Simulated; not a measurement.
## CaZnC2O6 (R-3):Zn_C, thermodynamic levels from a 80-atom cell

Wanted: the transition levels of a antisite in CaZnC2O6 (R-3), from a cell of 80 host atoms with 1 C taken out and 1 Zn put in.

Main program and level: unnamed code; place-levels on PBEsol runs: charge-transition levels and formation energies with image-charge correction and potential alignment at the atomic sites.

## (1) Set-up

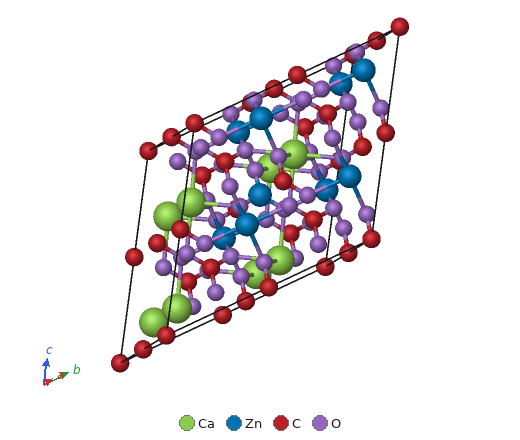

Start, viewed slightly off an axis; calcium green, zinc blue, carbon red, oxygen purple. Bonds to atoms that aren't drawn are left out. Some periodic images of atoms are drawn too.

The cell holds 80 atoms: 8 Ca, 9 Zn, 15 C and 48 O. Cell: a = 11.991 Å, b = 11.991 Å, c = 11.991 Å, α = 47.3°, β = 47.3°, γ = 47.3°. It derives from CaZnC2O6 (space group R-3). Nearest the centre at fractional (0.379, 0.379, 0.879): Zn13 at 0.00 Å, O57 at 1.29 Å, O35 at 1.29 Å, O6 at 1.29 Å, Zn32 at 3.03 Å, Zn52 at 3.03 Å, Zn2 at 3.03 Å, O58 at 3.07 Å.

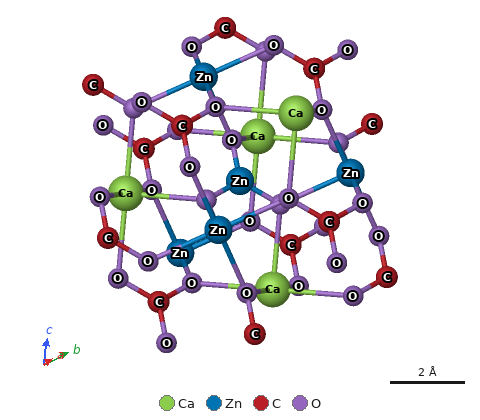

The atoms within 5 Å of the centre.

Screening for the image-charge correction: ε∞ = (3.38, 3.38, 2.61), ε0 = (10.54, 10.54, 8.61), from a response run on this crystal (DFPT, PBEsol) at that run's own cell.

The cell's shortest repeat is 9.6 Å.

## (2) Charge states

A transition level is the Fermi level at which two charge states cost the same, so each charge needs its own total energy, at its own relaxed structure.

Random displacements of about 0.05 Å break the site symmetry at the start, so that the relaxation can reach a distorted minimum if there is one. Forces are taken at one point at (¼, ¼, ¼). The cell holds 2 electrons more than the neutral one, with a uniform background that keeps it neutral on the whole.

The sampling was tested on the host first: at the k-points planned (1x1x1 shifted 0.25 0.25 0.25) its energy lies 0.005 eV an atom from the dense-mesh value, under the bound of 0.02 eV set for this test; that bounds the host's error, not the defect's.

One of the inputs; charge, spin and start change from state to state.

qm2.relax/input.yaml reads:

```yaml
crystal:
  lattice:
    - [4.80970327, 2.77688344, 10.62710257]
    - [-4.80970327, 2.77688344, 10.62710257]
    - [0.0, -5.55376699, 10.62710255]
  atoms:
    - { symbol: Ca, position: [0.0, 0.0, 0.0] }
    - { symbol: Zn, position: [0.25, 0.25, 0.25] }
[... 2 atom lines left out ...]
    - { symbol: O, position: [0.36525568, 0.01819241, 0.25096024] }
    - { symbol: O, position: [0.25096024, 0.36525568, 0.01819241] }
[... 3 atom lines left out ...]
    - { symbol: O, position: [0.48180759, 0.24903976, 0.13474432] }
[... 2 atom lines left out ...]
    - { symbol: Zn, position: [0.37886208, 0.37886208, 0.87886208] }
[... 4 atom lines left out ...]
    - { symbol: O, position: [0.13474432, 0.48180759, 0.74903976] }
    - { symbol: O, position: [0.24903976, 0.13474432, 0.98180759] }
    - { symbol: O, position: [0.48180759, 0.24903976, 0.63474432] }
    - { symbol: Ca, position: [0.0, 0.5, 0.0] }
[... 2 atom lines left out ...]
    - { symbol: C, position: [0.12113792, 0.62113792, 0.12113792] }
[... 7 atom lines left out ...]
    - { symbol: Zn, position: [0.25, 0.75, 0.75] }
[... 2 atom lines left out ...]
    - { symbol: O, position: [0.36525568, 0.51819241, 0.75096024] }
[... 1 atom line left out ...]
    - { symbol: O, position: [0.01819241, 0.75096024, 0.86525568] }
[... 1 atom line left out ...]
    - { symbol: O, position: [0.24903976, 0.63474432, 0.98180759] }
[... 1 atom line left out ...]
    - { symbol: Ca, position: [0.5, 0.0, 0.0] }
[... 10 atom lines left out ...]
    - { symbol: Zn, position: [0.75, 0.25, 0.75] }
[... 3 atom lines left out ...]
    - { symbol: O, position: [0.75096024, 0.36525568, 0.51819241] }
    - { symbol: O, position: [0.51819241, 0.25096024, 0.86525568] }
    - { symbol: O, position: [0.63474432, 0.48180759, 0.74903976] }
[... 12 atom lines left out ...]
    - { symbol: Ca, position: [0.5, 0.5, 0.5] }
[... 8 atom lines left out ...]
    - { symbol: O, position: [0.98180759, 0.74903976, 0.63474432] }
  host:
    repeats: [2, 2, 2]
    atoms:
      - { symbol: Ca, position: [0.0, 0.0, 0.0] }
      - { symbol: Zn, position: [0.5, 0.5, 0.5] }
      # ... 8 more atoms of the perfect host
total_charge: -2
basis:
  ecutwfc: 420
  xc_grid: 2
hamiltonian:
  xc: pbesol
kpoints:
  mp_grid: { grid: [1, 1, 1], shift: [0.25, 0.25, 0.25] }
scf:
  occupations: { method: fixed }
  max_iter: 80
output:
  forces: true
  charged_corrections:
    epsilon: [3.38, 3.38, 2.61]
    static_epsilon: [10.54, 10.54, 8.61]
    defect_position: [0.378862, 0.378862, 0.878862]
relax:
  f_tol: 0.02
  max_steps: 80
  random_displacement: { amplitude: 0.05, seed: 1938 }
checkpoint:
  write: "../qm2.relax.run"
  compress: false
  write_wavefunctions: true
  write_every: 100000
```

On the command line:

```
> dft run input.yaml --threads 4 --pin off --max-ram 7536MiB --backend cpu --events-out ev --progress --plain --runs-dir out
```

The relaxed structure is kept and the sampling changed to a 2×2×2 shifted mesh.

The run of this state that the levels use, under PBEsol:

qm2.point/input.yaml reads:

```yaml
crystal:
  checkpoint: "../qm2.relax.run"
  host: checkpoint
total_charge: -2
basis:
  ecutwfc: 420
  xc_grid: 2
hamiltonian:
  xc: pbesol
kpoints:
  mp_grid: { grid: [2, 2, 2], shift: [0.5, 0.5, 0.5] }
scf:
  occupations: { method: fermi_dirac, width: 0.01 }
  max_iter: 80
output:
  forces: true
  eigenvalues: true
  charged_corrections:
    epsilon: [3.38, 3.38, 2.61]
    static_epsilon: [10.54, 10.54, 8.61]
    defect_position: [0.378862, 0.378862, 0.878862]
  eigenstates: { localisation: true }
  populations: true
  band_densities: [{ bands: [v1, v1] }, { bands: [c1, c1] }]
  write_density: true
  write_potential: true
  volumetric_format: npy
checkpoint:
  read: "../qm2.relax.run"
  write: "../qm2.point.run"
  compress: false
  write_wavefunctions: false
  write_every: 100000
```

Relaxations under PBEsol at one point at (¼, ¼, ¼); times on 4 threads of INTEL XEON PLATINUM 8581C at 2.30GHz (Emerald Rapids), shared host:

```
charge  moment (μB)  occupations        outcome  steps  largest displacement against the far atoms (Å)     time
    −2            0        fixed      converged     21                                            0.69  2.7 min
    −1            1        fixed      converged     14                                            0.56    4 min
     0            0        fixed  not converged      -                                               -     35 s
     0            0  fermi-dirac      converged     16                                            0.86  5.3 min
     0            2        fixed      converged     13                                            0.91  3.4 min
```

Single points under PBEsol at a 2×2×2 shifted mesh; times on 4 threads of INTEL XEON PLATINUM 8581C at 2.30GHz (Emerald Rapids), shared host:

```
charge  moment (μB)  occupations    outcome     time
    −2            0  fermi-dirac  converged     49 s
    −1            1  fermi-dirac  converged  1.9 min
     0            0  fermi-dirac  converged     93 s
     0            2  fermi-dirac  converged  1.8 min
```

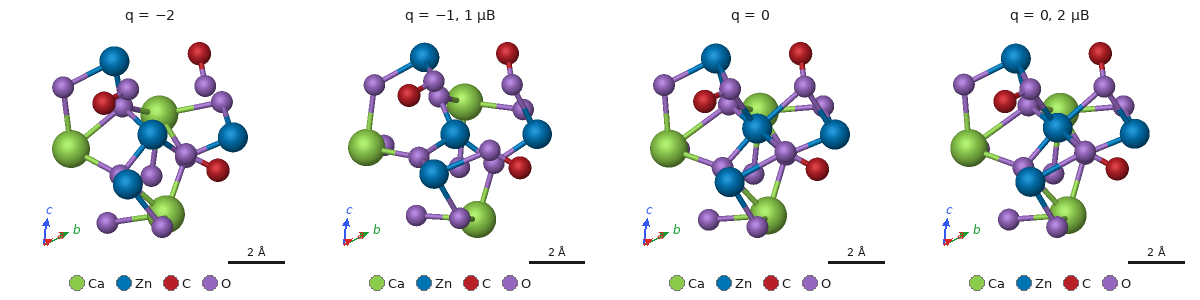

The structures near the centre after relaxation with PBEsol, by charge.

Distances (Å) from Zn13 to the nearest atoms after relaxation with PBEsol:

```
charge  moment (μB)      1.      2.      3.      4.       5.       6.
    −2            0  O 1.89  O 1.89  O 1.89  O 2.59   O 2.59   O 2.60
    −1            1  O 1.77  O 1.77  O 1.81  O 2.86  Zn 2.99  Zn 3.02
     0            0  O 1.88  O 1.88  O 1.88  O 2.27   O 2.27   O 2.27
     0            2  O 1.89  O 1.89  O 1.89  O 2.23   O 2.23   O 2.23
```

## (3) Placing the levels, PBEsol

A charged cell interacts with its images and the background, and its potential has another zero than the host's. place-levels removes the first by a point-charge model, screened by the static dielectric constant since the ions have relaxed around the charge, and the second by comparing potentials at atoms far from the defect.

The host is a run of the defect-free crystal in the same cutoffs, grids and k-points, so that basis and sampling errors cancel in part in the differences. Its band edges come from a run of the primitive cell that searches the zone for them. Chemical potentials are energies per atom of C (diamond) and Zn (hcp), run with the same functional and cutoff. Carbon is taken as diamond, which semilocal functionals can put about 0.1 eV an atom over graphite.

levels.point.yaml reads:

```yaml
host:
  run: host.point.run
  levels_from: { run: edges.point.run }
states: [qm2.point.run, qm1_M1.point.run, q0.point.run, q0_M2.point.run]
geometry_from:
  qm2.point.run: qm2.relax.run
  qm1_M1.point.run: qm1_M1.relax.run
  q0.point.run: q0.relax_smeared.run
  q0_M2.point.run: q0_M2.relax.run
  host.point.run: host.relax.run
chemical_potentials:
  C:
    energy: -246.667945
    dataset: <sha256 of the dataset>
  Zn:
    energy: -3280.903852
    dataset: "<sha256 of the dataset>"
epsilon: [3.38, 3.38, 2.61]
static_epsilon: [10.54, 10.54, 8.61]
vertical:
  - { from: qm2.point.run, to: qm2.point_neutral.run }
  - { from: qm1_M1.point.run, to: qm1_M1.point_neutral.run }
```

On the command line:

```
> dft place-levels levels.point.yaml -- --threads 4 --pin off --max-ram 7536MiB
```

Numbers of over 12 decimals in the logs are rounded to 6 here.

The log of the run:

```text
[... repeated set-up lines and file paths are left out, and long positions are rounded to six places ...]
(0/-1) 1.026 eV above the valence edge, 3.023 eV under the conduction edge
(-1/-2) 1.141 eV above the valence edge, 2.908 eV under the conduction edge
formation energy of charge 0: +5.164 eV with the Fermi level at the valence edge
formation energy of charge -1: +6.190 eV with the Fermi level at the valence edge
formation energy of charge -2: +7.331 eV with the Fermi level at the valence edge
vertical -2 to 0: no energy, since no alignment is typed
  the change from vertical[0].from (qm2.point.run) to vertical[0].to (qm2.point_neutral.run): by its potential at epsilon [3.38, 3.38, 2.61] it stands at 0.336 0.335 0.835, with an rms radius of about 4.2 Å (2.4 2.4 2.4 Å across the planes of the cell's [...]
vertical -1 to 0: no energy, since no alignment is typed
  the change from vertical[1].from (qm1_M1.point.run) to vertical[1].to (qm1_M1.point_neutral.run): by its spins about the atoms it stands at 0.372 0.366 0.854, with an rms radius of about 2.8 Å (1.5 1.7 1.5 Å across the planes of the cell's vectors); [...]
  edges by pbesol of host.levels_from (edges.point.run), its mesh sampled to repeats of 33.67 Å (the valence edge +0.018 eV and the conduction edge -0.038 eV from those of the host's own run), gap 4.049 eV; the host is sampled to repeats of 19.24 Å
  the defect's cells are sampled to repeats of 19.24 Å, like sampling
  charge 0: +0.000 eV for its dipole among its images, +0.029 omitted
  charge -1: -74517.6246 eV with its correction of +0.147 eV, at epsilon [10.54, 10.54, 8.61], aligned at sites: +0.0676 eV, mean over 38 atomic sites at or beyond 4.81 Å from the defect at [0.3789, 0.3789, 0.8789], with -0.004378 for the charge's moments and [...]
  charge -2: -74510.8835 eV with its correction of +0.249 eV, at epsilon [10.54, 10.54, 8.61], aligned at sites: +0.3056 eV, mean over 38 atomic sites at or beyond 4.81 Å from the defect at [0.3789, 0.3789, 0.8789], with +0.155152 for the charge's moments and [...]
  charge 0: states[2] (q0.point.run) stands 0.358 eV higher, with a moment of 0.00 μB against 2.00
  states[2] (q0.point.run): levels filled in part (TS 0.019 eV): its energy is of no whole electron's
  of states[3] (q0_M2.point.run): its displacements don't fall off away from the defect: farther atoms stand 0.083 Å off the host's places. [...]
  of states[1] (qm1_M1.point.run): it parts from the run at its places by a charge that spreads by about 1.7 Å along one vector (1.4 Å or more is wide), by the spins about the atoms, where the cell does not tell a trapped carrier from a band state. [...]
  of states[0] (qm2.point.run): it parts from the run at its places by a charge that spreads by about 2.4 Å along one vector (1.4 Å or more is wide), by its potential at epsilon [3.38, 3.38, 2.61], taken for that of held ions (one typed too small widens it), [...]
  of states[2] (q0.point.run): its displacements don't fall off away from the defect: farther atoms stand 0.078 Å off the host's places. [...]
  of vertical[0].from (qm2.point.run): its displacements don't fall off away from the defect: farther atoms stand 0.086 Å off the host's places. [...]
  vertical[0].to (qm2.point_neutral.run): levels filled in part (TS 0.011 eV): its energy is of no whole electron's
  of vertical[0].to (qm2.point_neutral.run): its displacements don't fall off away from the defect: farther atoms stand 0.086 Å off the host's places. [...]
  of vertical[1].from (qm1_M1.point.run): it parts from the run at its places by a charge that spreads by about 1.7 Å along one vector (1.4 Å or more is wide), by the spins about the atoms, where the cell does not tell a trapped carrier from a band state. [...]
  vertical[1].to (qm1_M1.point_neutral.run): levels filled in part (TS 0.014 eV): its energy is of no whole electron's
```

Wall time 0.36 s (4 threads of INTEL XEON PLATINUM 8581C at 2.30GHz (Emerald Rapids), shared host).

Levels between the charges placed, in eV above the valence top:

```
        gap (eV)  (0/−1)  (−1/−2)
PBEsol      4.05    1.03     1.14
```

Corrections by state:

```
charge  moment (μB)  image terms and alignment (eV)  band filling (eV)                                 ε used  over the lowest of its charge, as the program ranks them, band filling apart (eV)
     0          2.0                           0.000                  -                                      -                                                                              0.000
    −1          1.0                           0.147                  -  principal values (8.61, 10.54, 10.54)                                                                              0.000
    −2          0.0                           0.249                  -  principal values (8.61, 10.54, 10.54)                                                                              0.000
     0          0.0                           0.000                  -                                      -                                                                              0.358
```

The charged structures listed were also run neutral, and place-levels reads from each pair, by the potential or the spins, how wide the charge is by which they differ; that can be the carrier of either run.

```
charge  rms radius (Å)  spread where it is widest against the cell (Å)  wide from (Å)  reading
    −1             2.8                                            1.70           1.40     wide
    −2             4.2                                            2.42           1.40     wide
```

The neutral runs of these pairs need not share the spin of the lowest neutral state, and very wide values only mean spread over the cell.

From the program's caveats on the states, each cut to its opening words:

- charge 0 (2 μB): its displacements don't fall off away from the defect: farther atoms stand 0.083 Å off the host's places
- charge −1 (1 μB): it parts from the run at its places by a charge that spreads by about 1.7 Å along one vector (1.4 Å or more is wide), by the spins about the atoms, where the [...]
- charge −2: it parts from the run at its places by a charge that spreads by about 2.4 Å along one vector (1.4 Å or more is wide), by its potential at epsilon [3.38, 3.38, [...]
- charge −2: its alignment with the host at atomic sites is doubtful: the mean over the far sites moves by +0.0592 eV from their farther parts to their nearer, more than [...]
- charge −2: the far atoms show a dipole or second moment of the defect's charge, for which the correction takes or leaves out 0.31 eV: further moments aren't read, and the [...]
- charge −2: its displacements don't fall off away from the defect: farther atoms stand 0.086 Å off the host's places
- charge 0: its displacements don't fall off away from the defect: farther atoms stand 0.078 Å off the host's places

Chemical potentials of the elements' reference phases, run alike. Formation energies (elemental references), with the Fermi level at the valence top and at the conduction bottom (gap 4.05 eV):

```
charge  at valence top (eV)  at conduction bottom (eV)  correction included (eV)
     0                 5.16                       5.16                      0.00
    −1                 6.19                       2.14                      0.15
    −2                 7.33                      -0.77                      0.25
```

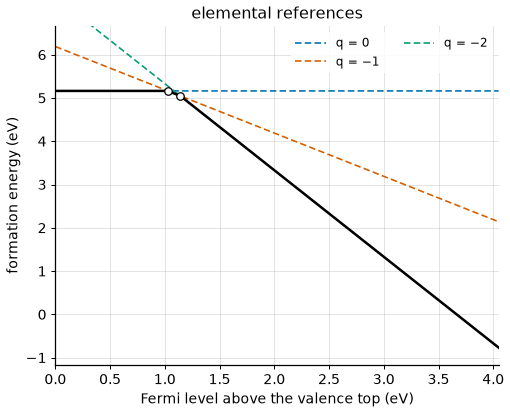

Formation energy against Fermi level; the thick line follows the lowest charge state and circles mark the transition levels.

Charge transition levels, in eV, zero at the valence-band top of the host:

```
      conduction bottom  valence top
Zn_C               4.05         0.00
```

```
        level  energy (eV)
Zn_C   (0/−1)         1.03
Zn_C  (−1/−2)         1.14
```

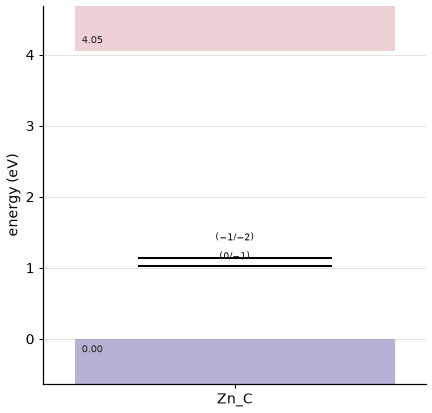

Charge transition levels. Shaded: valence and conduction bands.

## (4) What a wrong or other choice does

A choice is tested by changing it alone.

levels.try1.yaml is levels.point.yaml with these lines changed:

```diff
-epsilon: [3.38, 3.38, 2.61]
-static_epsilon: [10.54, 10.54, 8.61]
+epsilon: 500.0
+static_epsilon: 500.0
```

On the command line:

```
> dft place-levels levels.try1.yaml -- --threads 4 --pin off --max-ram 7536MiB
```

The log of the run:

```text
(0/-1) 0.899 eV above the valence edge, 3.151 eV under the conduction edge
(-1/-2) 1.083 eV above the valence edge, 2.966 eV under the conduction edge
formation energy of charge 0: +5.164 eV with the Fermi level at the valence edge
formation energy of charge -1: +6.062 eV with the Fermi level at the valence edge
formation energy of charge -2: +7.145 eV with the Fermi level at the valence edge
vertical -2 to 0: no energy, since no alignment is typed
vertical -1 to 0: no energy, since no alignment is typed
[...]
[... the lines on each state left out ...]
```

It took 0.33 s on 4 threads of Intel Xeon Platinum 8581C at 2.30GHz (Emerald Rapids), shared host.

The change: a very large dielectric constant, which removes the point-charge term and changes the alignment.

Levels in eV above the valence top; the changed ones are not the defect's:

```
           gap (eV)  (0/−1)  (−1/−2)
  changed      4.05    0.90     1.08
as set up      4.05    1.03     1.14
```

The largest shift is 0.13 eV.

## (5) What came out

```
gap of the host                                                             : 4.05 eV (PBEsol)
level (0/minus 1)                                                           : 1.03 eV above the valence top
level (minus 1/minus 2)                                                     : 1.14 eV above the valence top
lowest of the charges placed, just above the valence top (0.02 eV)          : 0
lowest of the charges placed, just below the conduction bottom (0.02 eV)    : −2
lowest formation energy at mid-gap of the charges run, elemental references : 3.28 eV
```

**Reading.** Of the charges placed (−2, −1 and 0), the lowest changes at 1.03 eV (0/−1) and 1.14 eV (−1/−2) above the valence top, in a gap of 4.05 eV. Charges above 0 and below −2 were not placed, so these runs say nothing of levels that involve them. States placed: 0 at 2 μB and 0 μB; −1 at 1 μB; −2 at 0 μB. Other spin states or structures, where not listed, weren't placed. At charge 0 the atom put in ends up to 0.9 Å from its starting place, so the name tells the start alone and the levels can join different sites. The program doubts the alignment of potentials for at least one state, a sign that the cell is small. What this leaves open: PBEsol makes the gap too small and tends to spread out bound carriers; where a gas molecule sets a chemical potential or the host's formation energy, its binding is uncorrected; force components of up to 0.11 eV/Å remain in a run at the final settings.

[Logs are printed without paths, hosts, clocks, repeated set-up lines and the standing remarks that a program may print on its own settings, such as how far it seeks lower states.]

[Hosts, paths, dates, database ids (printed as entryN), source tags and the programs' standing remarks are cut or masked in the printed files.]

[Where a table of states has a column of steps, it counts the stored structures, which are thinned; the runs took as many ionic steps or more.]

[A defect's name tells the site on which it was built; relaxed atoms can leave that site.]

[For some hosts the program warned that the k-mesh of the response run may be too coarse for force constants and the static dielectric constant; such warnings are not shown here.]
